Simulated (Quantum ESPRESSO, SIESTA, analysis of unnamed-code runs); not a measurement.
**Where Mg_Ga puts its levels in GaN (F-43m) (SIESTA)**

Question: at which Fermi levels does Mg_Ga in GaN (F-43m) change its charge? Model: a cell of 54 host atoms with 1 Ga taken out and 1 Mg put in.

Main program and level: SIESTA 5.4.2; SIESTA numerical-orbital DFT, PBEsol, DZP basis, PseudoDojo 0.4.1 potentials converted to PSML; charged supercells in a uniform background, point-charge correction with alignment at far sites.

## 1. The structure

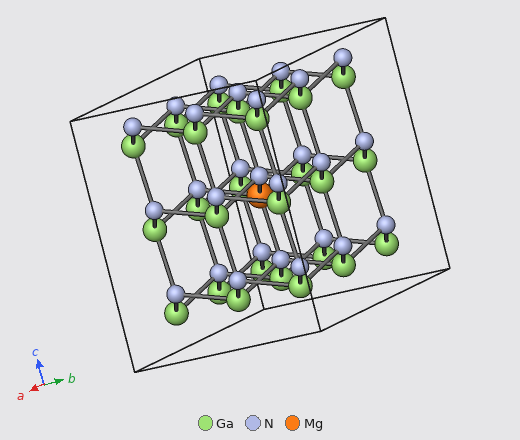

Start, viewed slightly off an axis; gallium green, nitrogen light blue, magnesium orange.

The cell holds 54 atoms: 26 Ga, 27 N and 1 Mg. Its edges and angles: a = 9.607 Å, b = 9.607 Å, c = 9.607 Å, α = 60.0°, β = 60.0°, γ = 60.0°. It derives from GaN (space group F-43m). Nearest the centre at fractional (0.333, 0.667, 0.667): Mg35 at 0.00 Å, N18 at 1.96 Å, N30 at 1.96 Å, N34 at 1.96 Å, N36 at 1.96 Å, Ga13 at 3.20 Å, Ga5 at 3.20 Å, Ga25 at 3.20 Å.

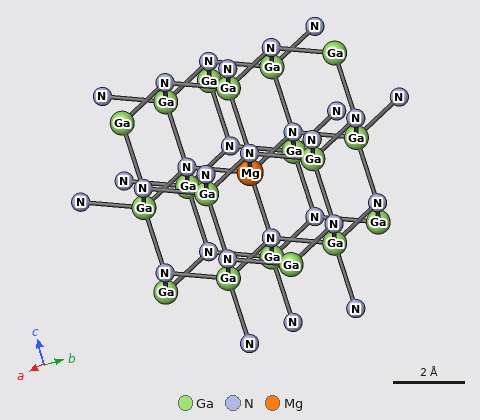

The atoms within 5 Å of the centre.

Structure file:

```xyz
54
Lattice="0.0026 6.7935 6.7935 6.7935 0.0026 6.7935 6.7935 6.7935 0.0026" Properties=species:S:1:pos:R:3 pbc="T T T"
Ga   -0.0002   -0.0002   -0.0002
N     1.1321    1.1321    1.1321
Ga    2.2643    2.2643    0.0007
N     3.3966    3.3966    1.1330
Ga    4.5288    4.5288    0.0016
N     5.6611    5.6611    1.1338
Ga    2.2643    0.0007    2.2643
N     3.3966    1.1330    3.3966
Ga    4.5288    2.2652    2.2652
N     5.6611    3.3975    3.3975
Ga    6.7933    4.5297    2.2660
N     7.9256    5.6620    3.3983
Ga    4.5288    0.0016    4.5288
N     5.6611    1.1338    5.6611
Ga    6.7933    2.2660    4.5297
N     7.9256    3.3983    5.6620
Ga    9.0578    4.5305    4.5305
N    10.1901    5.6628    5.6628
Ga    0.0007    2.2643    2.2643
N     1.1330    3.3966    3.3966
Ga    2.2652    4.5288    2.2652
N     3.3975    5.6611    3.3975
Ga    4.5297    6.7933    2.2660
N     5.6620    7.9256    3.3983
Ga    2.2652    2.2652    4.5288
N     3.3975    3.3975    5.6611
Ga    4.5297    4.5297    4.5297
N     5.6620    5.6620    5.6620
Ga    6.7942    6.7942    4.5305
N     7.9264    7.9264    5.6628
Ga    4.5297    2.2660    6.7933
N     5.6620    3.3983    7.9256
Ga    6.7942    4.5305    6.7942
N     7.9264    5.6628    7.9264
Mg    9.0586    6.7950    6.7950
N    10.1909    7.9273    7.9273
Ga    0.0016    4.5288    4.5288
N     1.1338    5.6611    5.6611
Ga    2.2660    6.7933    4.5297
N     3.3983    7.9256    5.6620
Ga    4.5305    9.0578    4.5305
N     5.6628   10.1901    5.6628
Ga    2.2660    4.5297    6.7933
N     3.3983    5.6620    7.9256
Ga    4.5305    6.7942    6.7942
N     5.6628    7.9264    7.9264
Ga    6.7950    9.0586    6.7950
N     7.9273   10.1909    7.9273
Ga    4.5305    4.5305    9.0578
N     5.6628    5.6628   10.1901
Ga    6.7950    6.7950    9.0586
N     7.9273    7.9273   10.1909
Ga    9.0595    9.0595    9.0595
N    10.1918   10.1918   10.1918
```

Screening for the image-charge correction: ε∞ = 6.13, ε0 = 10.76, from a response run on this crystal (DFPT, PBEsol, Quantum ESPRESSO) at that run's own cell.

The cell's shortest repeat is 9.6 Å.

The primitive cell was relaxed at this level beforehand, to 23.21 Å³.

The defect-free supercell was relaxed beforehand, from displaced atoms: they ended at most 0.01 Å from the sites they started about, so the symmetric structure holds.

## 2. Band edges

Levels are counted from the valence top, which comes from the unit cell, dense mesh; the energy of the host comes from the defect-free supercell at the defects' own k-points, so that the host's part of the sampling error cancels.

Input file host.fdf:

```
SystemName                      GaN
SystemLabel                     host
NumberOfSpecies                 2
NumberOfAtoms                   2
%block ChemicalSpeciesLabel
  1   31 Ga
  2    7 N
%endblock ChemicalSpeciesLabel
LatticeConstant                 1.0 Ang
%block LatticeVectors
     0.000875000     2.264491000     2.264491000
     2.264491000     0.000875000     2.264491000
     2.264491000     2.264491000     0.000875000
%endblock LatticeVectors
AtomicCoordinatesFormat         Fractional
%block AtomicCoordinatesAndAtomicSpecies
    -0.000042385    -0.000042385    -0.000042385  1
     0.249919368     0.249919368     0.249919368  2
%endblock AtomicCoordinatesAndAtomicSpecies
%block kgrid.MonkhorstPack
   12   0   0  0.00
    0  12   0  0.00
    0   0  12  0.00
%endblock kgrid.MonkhorstPack
XC.Functional                   GGA
XC.Authors                      PBEsol
PAO.BasisSize                   DZP
PAO.EnergyShift                 0.005 Ry
Mesh.Cutoff                     300 Ry
OccupationFunction              FD
ElectronicTemperature           0.01 eV
MaxSCFIterations                150
SCF.MustConverge                true
SCF.Mixer.Method                Pulay
SCF.Mixer.Weight                0.2
SCF.Mixer.History               10
SCF.DM.Tolerance                1.0e-4
SCF.H.Tolerance                 1.0e-3 eV
WriteForces                     true
Charge.Mulliken                 end
```

On the command line:

```
OMP_NUM_THREADS=1 siesta host.fdf > host.out
```

The program printed:

```text
Version         : 5.4.2

                           ***********************
                           *  WELCOME TO SIESTA  *
                           ***********************

[...]
reinit: Reading from file host.fdf

reinit: -----------------------------------------------------------------------
reinit: System Name: GaN
reinit: -----------------------------------------------------------------------
reinit: System Label: host
reinit: -----------------------------------------------------------------------

initatom: Reading input for the pseudopotentials and atomic orbitals ----------
Species number:   1 Atomic number:   31 Label: Ga
Species number:   2 Atomic number:    7 Label: N

[... pseudopotential checks and orbital generation ...]

prinput: Basis input

PAO.BasisType split

%block ChemicalSpeciesLabel
    1   31 Ga                      # Species index, atomic number, species label
    2    7 N                       # Species index, atomic number, species label
%endblock ChemicalSpeciesLabel

%block PAO.Basis                 # Define Basis set
# WARNING: This information might be incomplete!
[...]
(Free)E + p*V (eV/cell)    -2359.2450
Target enthalpy (eV/cell)    -2359.2365
[...]
siesta: Final energy (eV):
siesta:  Band Struct. =    -300.928224
siesta:       Kinetic =    1897.633525
siesta:       Hartree =     592.178091
siesta:         Exch. =    -607.176754
siesta:         Corr. =     -39.278050
siesta:   Exch.-corr. =    -646.454804
siesta:  Ion-electron =   -2924.813018
siesta:       Ion-ion =   -1277.780327
siesta:         Total =   -2359.236533
siesta:         Fermi =      -5.464931
[...]
siesta: Stress tensor (static) (eV/Ang**3):
siesta:     0.000363   -0.000197   -0.000197
siesta:    -0.000197    0.000363   -0.000197
siesta:    -0.000197   -0.000197    0.000363
[...]
siesta: Cell volume =         23.210794 Ang**3
[...]
siesta: Pressure (static):
siesta:                Solid            Molecule  Units
siesta:          -0.00000396         -0.00000242  Ry/Bohr**3
siesta:          -0.00036322         -0.00022202  eV/Ang**3
siesta:          -0.58193601         -0.35572156  kBar
[...]
mulliken: Qtot =       18.000

Mulliken Atomic Populations:
Atom #   charge [q] valence [e]  Species
     1     0.862956   12.137044  Ga
     2    -0.862956    5.862956  N
 Total     0.000000

Job completed
```

Elapsed: 39 s, on 1 MPI rank of Arm Neoverse V2, shared host; peak memory 0.21 GiB.

The gap at this level is 1.65 eV.

Test of the sampling: at one point at (¼, ¼, ¼) the host's energy lies 74 meV an atom above its value on the primitive cell's dense mesh, too far, so all defect runs take a 2×2×2 mesh.

(Part 1 of 3 ends here.)

[Logs are printed without paths, hosts, clocks, repeated set-up lines and the standing remarks that a program may print on its own settings, such as how far it seeks lower states.]

[Hosts, paths, dates, database ids (printed as entryN), source tags and the programs' standing remarks are cut or masked in the printed files.]

[For some hosts the program warned that the k-mesh of the response run may be too coarse for force constants and the static dielectric constant; such warnings are not shown here.]

[Charge tables in the logs are Mulliken or Hirshfeld populations, whose sizes and signs can differ; where basis functions stand at a vacancy, SIESTA counts their charge against the missing atom's valence.]

[In relaxation paths of CP2K, step 0 can be the structure after the first move, since the trajectory file begins there, and the last row can be the final structure solved once more.]

[This study's Quantum ESPRESSO runs used version 7.5.]
